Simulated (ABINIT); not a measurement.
# AlN (P6_3mc): a self-consistent loop beyond G0W0, cycle by cycle, part 3 of 3

How far does self-consistency move the gap of AlN (P6_3mc)?

ABINIT 10.8.3; PBE and many-body steps on it, plane waves. Known limits of the many-body steps: not at the basis limit; coarse k mesh.

So far. Step 11 (Self-consistent COHSEX, cycle 3): Against the cycle before, the gap moves by +0.142 eV.

The database entry behind the starting cell differs from later determinations by our own check (inner coordinate u about 0.002 short), so it need not match the best structure at ambient conditions.

### 14. Self-consistent COHSEX, cycle 4

This step: self-consistent COHSEX on PBE, plane waves, norm-conserving pseudopotentials.

run.abi reads:

```
acell 3*1.0 Angstrom
rprim 
  3.113000000011 -0.000000000003 0.000000000000
  -1.556500000003 2.695937081992 0.000000000000
  0.000000000000 0.000000000000 4.981000000000
ntypat 2
znucl 13 7
natom 4
typat 1 1 2 2
xred 
  0.333333333333 0.666666666667 0.000000000000
  0.666666666667 0.333333333333 0.500000000000
  0.333333333333 0.666666666667 0.380000000000
  0.666666666667 0.333333333333 0.880000000000
pp_dirpath "pseudos"
pseudos "Al.upf, N.upf"
ecut 36
ngkpt 3 3 4
nshiftk 1
shiftk 0 0 0
kptopt 1
chksymbreak 0
istwfk *1
occopt 1
irdwfk 1
optdriver 4
nband 75
gwcalctyp 27
ecutsigx 36
symsigma 0
nkptgw 9
kptgw 
  0.0000000000 0.0000000000 0.0000000000
  0.3333333333 0.0000000000 0.0000000000
  0.3333333333 0.3333333333 0.0000000000
  0.0000000000 0.0000000000 0.2500000000
  0.3333333333 0.0000000000 0.2500000000
  0.3333333333 0.3333333333 0.2500000000
  0.0000000000 0.0000000000 0.5000000000
  0.3333333333 0.0000000000 0.5000000000
  0.3333333333 0.3333333333 0.5000000000
bdgw 
  1 22
  1 22
  1 22
  1 22
  1 22
  1 22
  1 22
  1 22
  1 22
ecuteps 5
irdscr 1
irdqps 1
rhoqpmix 0.3
indata_prefix "in"
outdata_prefix "out"
tmpdata_prefix "tmp"
```

Command:

```
$ OMP_NUM_THREADS=1 mpirun -n 8 abinit run.abi > log
```

The log of the run:

```text
.Version 10.8.3 of ABINIT. v10.8.2 released Aug 2026.

 Symmetries : space group P6_3 m c (#186); Bravais hP (primitive hexag.)
[... echo of the input left out ...]
== DATASET  1 ==================================================================
-   mpi_nproc: 8, omp_nthreads: 1 (-1 if OMP is not activated)

--- !DatasetInfo
iteration_state: {dtset: 1, }
dimensions: {natom: 4, nkpt: 9, mband: 75, nsppol: 1, nspinor: 1, nspden: 1, mpw: 2934, }
cutoff_energies: {ecut:  36.0, pawecutdg:  -1.0, }
[...]
.  kptgw no:  3; Maximum DeltaE = (   0.043  -0.000) for band index: 14
[...]
.  kptgw no:  8; Maximum DeltaE = (   0.043   0.000) for band index: 13
.  kptgw no:  9; Maximum DeltaE = (   0.045  -0.000) for band index: 14

== END DATASET(S) ==============================================================
================================================================================

 -outvars: echo values of variables after computation  --------
           etotal      0.0000000000E+00
            nband          75
             nkpt           9
          spgroup         186
 [... the other variables as echoed above ...]

 Calculation completed.
```

Elapsed: 8.2 s, on 8 MPI ranks of AMD EPYC 9R45, shared host; peak memory 2 GiB; 64 s of CPU time.

This step gave:

```yaml
quasiparticle_gap_on_the_mesh: 7.256 eV
gap_of_the_density_functional_on_the_mesh: 4.220 eV
k_of_the_valence_top: 0, 0, 0
k_of_the_conduction_bottom: 0, 0, 0
least_direct_quasiparticle_gap_on_the_computed_points: 7.256 eV
```

Against the cycle before, the gap moves by +0.030 eV.

### 15. Screening, 3×3×4 mesh, 75 bands, screening to 136.1 eV

This step: RPA screening on PBE, plane waves, norm-conserving pseudopotentials.

run.abi reads:

```
acell 3*1.0 Angstrom
rprim 
  3.113000000011 -0.000000000003 0.000000000000
  -1.556500000003 2.695937081992 0.000000000000
  0.000000000000 0.000000000000 4.981000000000
ntypat 2
znucl 13 7
natom 4
typat 1 1 2 2
xred 
  0.333333333333 0.666666666667 0.000000000000
  0.666666666667 0.333333333333 0.500000000000
  0.333333333333 0.666666666667 0.380000000000
  0.666666666667 0.333333333333 0.880000000000
pp_dirpath "pseudos"
pseudos "Al.upf, N.upf"
ecut 36
ngkpt 3 3 4
nshiftk 1
shiftk 0 0 0
kptopt 1
chksymbreak 0
istwfk *1
occopt 1
irdwfk 1
optdriver 3
nband 75
ecuteps 5
inclvkb 2
awtr 1
symchi 1
gwcalctyp 27
nfreqre 1
nfreqim 0
mbpt_sciss 3.241 eV
nqptdm 1
qptdm 
  0 0 0
indata_prefix "in"
outdata_prefix "out"
tmpdata_prefix "tmp"
```

The log of the run:

```text
.Version 10.8.3 of ABINIT. v10.8.2 released Aug 2026.

 Symmetries : space group P6_3 m c (#186); Bravais hP (primitive hexag.)
[... echo of the input left out ...]
== DATASET  1 ==================================================================
-   mpi_nproc: 8, omp_nthreads: 1 (-1 if OMP is not activated)

--- !DatasetInfo
iteration_state: {dtset: 1, }
dimensions: {natom: 4, nkpt: 9, mband: 75, nsppol: 1, nspinor: 1, nspden: 1, mpw: 2934, }
cutoff_energies: {ecut:  36.0, pawecutdg:  -1.0, }
[...]
[... chi0 elements left out ...]
 For q-point:  0.000010 0.000020 0.000030
  dielectric constant =   3.8559
  dielectric constant without local fields =   4.1443

  Average fulfillment of the sum rule on Im[epsilon] for q-point    1 :     82.01  [%]
[... wings left out ...]
== END DATASET(S) ==============================================================
================================================================================

 -outvars: echo values of variables after computation  --------
           etotal      0.0000000000E+00
            nband          75
             nkpt           9
          spgroup         186
 [... the other variables as echoed above ...]

 Calculation completed.
```

Elapsed: 2.2 s, on 8 MPI ranks; peak memory 0.13 GiB.

This step gave:

* ε∞ with local fields, on this mesh, along the program's q direction: 3.856
* the same without local fields: 4.144
* plasma frequency: 22.97 eV
* plane waves in the screening matrix: 135

This screening uses the functional's bands under a rigid shift, the mean opening of the cycle before.

### 16. Screening, 3×3×4 mesh, 75 bands, screening to 136.1 eV

This step: RPA screening on PBE from quasiparticle energies and orbitals, plane waves, norm-conserving pseudopotentials.

run.abi: that of step 15 with these lines changed.

```diff
@@ -34,6 +34,13 @@
 nfreqim 0
-mbpt_sciss 3.241 eV
-nqptdm 1
+irdqps 1
+nqptdm 8
 qptdm 
-  0 0 0
+  0.3333333333 0.0000000000 0.0000000000
+  0.3333333333 0.3333333333 0.0000000000
+  0.0000000000 0.0000000000 0.2500000000
+  0.3333333333 0.0000000000 0.2500000000
+  0.3333333333 0.3333333333 0.2500000000
+  0.0000000000 0.0000000000 0.5000000000
+  0.3333333333 0.0000000000 0.5000000000
+  0.3333333333 0.3333333333 0.5000000000
 indata_prefix "in"
```

mrgscr.stdin reads:

```
2
merged
q0_SCR
out_SCR
1
```

Command:

```
$ OMP_NUM_THREADS=1 mpirun -n 8 abinit run.abi > log; mrgscr < mrgscr.stdin
```

The log of the run:

```text
.Version 10.8.3 of ABINIT. v10.8.2 released Aug 2026.

 Symmetries : space group P6_3 m c (#186); Bravais hP (primitive hexag.)
[... echo of the input left out ...]
== DATASET  1 ==================================================================
-   mpi_nproc: 8, omp_nthreads: 1 (-1 if OMP is not activated)

--- !DatasetInfo
iteration_state: {dtset: 1, }
dimensions: {natom: 4, nkpt: 9, mband: 75, nsppol: 1, nspinor: 1, nspden: 1, mpw: 2934, }
cutoff_energies: {ecut:  36.0, pawecutdg:  -1.0, }
[...]
q-point number  1        q = ( 0.333333, 0.000000, 0.000000) [r.l.u.]
--------------------------------------------------------------------------------
[... chi0 elements left out ...]
  Average fulfillment of the sum rule on Im[epsilon] for q-point    2 :     92.48  [%]

--------------------------------------------------------------------------------
  q-point number  2        q = ( 0.333333, 0.333333, 0.000000) [r.l.u.]
--------------------------------------------------------------------------------
[... chi0 elements left out ...]
  Average fulfillment of the sum rule on Im[epsilon] for q-point    3 :     88.18  [%]

 [... 6 further q-points ...]
```

Wall time 2.7 s (8 MPI ranks); peak memory 0.11 GiB.

Numbers from this step:

```
plasma frequency                    : 22.97 eV
plane waves in the screening matrix : 135
```

This screening reads the quasiparticle levels of the cycle before.

### 17. Self-consistent COHSEX, cycle 5

This step: self-consistent COHSEX on PBE, plane waves, norm-conserving pseudopotentials.

run.abi: that of step 16 with these lines changed.

```diff
@@ -25,14 +25,10 @@
 irdwfk 1
-optdriver 3
+optdriver 4
 nband 75
-ecuteps 5
-inclvkb 2
-awtr 1
-symchi 1
 gwcalctyp 27
-nfreqre 1
-nfreqim 0
-irdqps 1
-nqptdm 8
-qptdm 
+ecutsigx 36
+symsigma 0
+nkptgw 9
+kptgw 
+  0.0000000000 0.0000000000 0.0000000000
   0.3333333333 0.0000000000 0.0000000000
@@ -45,2 +41,16 @@
   0.3333333333 0.3333333333 0.5000000000
+bdgw 
+  1 22
+  1 22
+  1 22
+  1 22
+  1 22
+  1 22
+  1 22
+  1 22
+  1 22
+ecuteps 5
+irdscr 1
+irdqps 1
+rhoqpmix 0.3
 indata_prefix "in"
```

Command:

```
$ OMP_NUM_THREADS=1 mpirun -n 8 abinit run.abi > log
```

The log of the run:

```text
.Version 10.8.3 of ABINIT. v10.8.2 released Aug 2026.

 Symmetries : space group P6_3 m c (#186); Bravais hP (primitive hexag.)
[... echo of the input left out ...]
== DATASET  1 ==================================================================
-   mpi_nproc: 8, omp_nthreads: 1 (-1 if OMP is not activated)

--- !DatasetInfo
iteration_state: {dtset: 1, }
dimensions: {natom: 4, nkpt: 9, mband: 75, nsppol: 1, nspinor: 1, nspden: 1, mpw: 2934, }
cutoff_energies: {ecut:  36.0, pawecutdg:  -1.0, }
[...]
.  kptgw no:  3; Maximum DeltaE = (   0.018   0.000) for band index:  2
[...]
.  kptgw no:  8; Maximum DeltaE = (   0.017   0.000) for band index:  8
.  kptgw no:  9; Maximum DeltaE = (   0.019  -0.000) for band index:  8

== END DATASET(S) ==============================================================
================================================================================

 -outvars: echo values of variables after computation  --------
           etotal      0.0000000000E+00
            nband          75
             nkpt           9
          spgroup         186
 [... the other variables as echoed above ...]

 Calculation completed.
```

Elapsed: 8.9 s, on 8 MPI ranks; peak memory 2 GiB.

Numbers from this step:

* quasiparticle gap on the mesh: 7.244 eV
* gap of the density functional on the mesh: 4.220 eV
* k of the valence top: 0, 0, 0
* k of the conduction bottom: 0, 0, 0
* least direct quasiparticle gap on the computed points: 7.244 eV

Against the cycle before, the gap moves by −0.012 eV.

### 18. The runs together

Times are wall times on 8 MPI ranks of AMD EPYC 9R45, shared host, good to a factor of about two. A run's time includes the screening step that it read.

| run | mesh | bands | screening cutoff (eV) | DFT gap (eV) | gap on the mesh (eV) | direct (eV) | ε∞ used | time |
| --- | --- | --- | --- | --- | --- | --- | --- | --- |
| G0W0 | 3×3×4 | 75 | 136.1 | 4.220 | 5.363 | 5.363 | 4.90 | 5.2 s |
| self-consistent COHSEX, cycle 1 | 3×3×4 | 75 | 136.1 | 4.220 | 6.577 | 6.577 | 4.90 | 11 s |
| self-consistent COHSEX, cycle 2 | 3×3×4 | 75 | 136.1 | 4.220 | 7.084 | 7.084 | 4.03 | 13 s |
| self-consistent COHSEX, cycle 3 | 3×3×4 | 75 | 136.1 | 4.220 | 7.226 | 7.226 | 3.90 | 13 s |
| self-consistent COHSEX, cycle 4 | 3×3×4 | 75 | 136.1 | 4.220 | 7.256 | 7.256 | 3.86 | 13 s |
| self-consistent COHSEX, cycle 5 | 3×3×4 | 75 | 136.1 | 4.220 | 7.244 | 7.244 | 3.86 | 14 s |

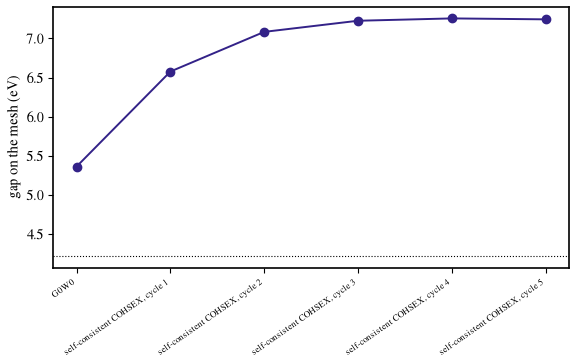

The gap through the cycles; the dotted line is the starting gap.

### 19. Results

```json
{
  "G0W0": "5.363 eV",
  "self-consistent COHSEX, cycle 1": "6.577 eV",
  "self-consistent COHSEX, cycle 2": "7.084 eV",
  "self-consistent COHSEX, cycle 3": "7.226 eV",
  "self-consistent COHSEX, cycle 4": "7.256 eV",
  "self-consistent COHSEX, cycle 5": "7.244 eV",
  "known limits": "not at the basis limit; coarse k mesh"
}
```

What this shows: Only the bands that the input lists are updated; the others, empty or deep, keep the functional's energies or take a rigid shift. Self-consistent COHSEX ends at 7.24 eV, +1.88 eV from G0W0, after 5 cycles that took 62 s beside the first screening; the last moved the gap by 0.012 eV. Bands and cutoff are finite, so the gap is not at the basis limit. The miss can reach some tenths of an eV and take either sign; the mesh is an error of its own. The 3×3×4 mesh is coarse for this cell, which bears on the long-range parts of exchange and screening. In the updated screening the q = 0 part is built from Kohn-Sham bands under a rigid shift, the other q from the quasiparticle levels.

[Paths, hosts, dates, memory and timing lines, banners, echoed tables and standing remarks are left out of the program output.]

[Logs are printed without paths, hosts, clocks, repeated set-up lines and the standing remarks that a program may print on its own settings, such as how far it seeks lower states.]

[Runs of the session that timed out or met a known fault of the program may be left out.]

[Hosts, paths, dates, database ids (printed as entryN), source tags and the programs' standing remarks are cut or masked in the printed files.]

[G0W0 gaps are taken among the corrected bands and points alone; a level outside them can change the order at an edge.]

[Where the unnamed code stands beside ABINIT at settings called matched, ABINIT's density can come from a denser mesh and the files from another edition; pairs whose starting gaps differed by over 0.03 eV were left out, so agreement reads better than it is.]
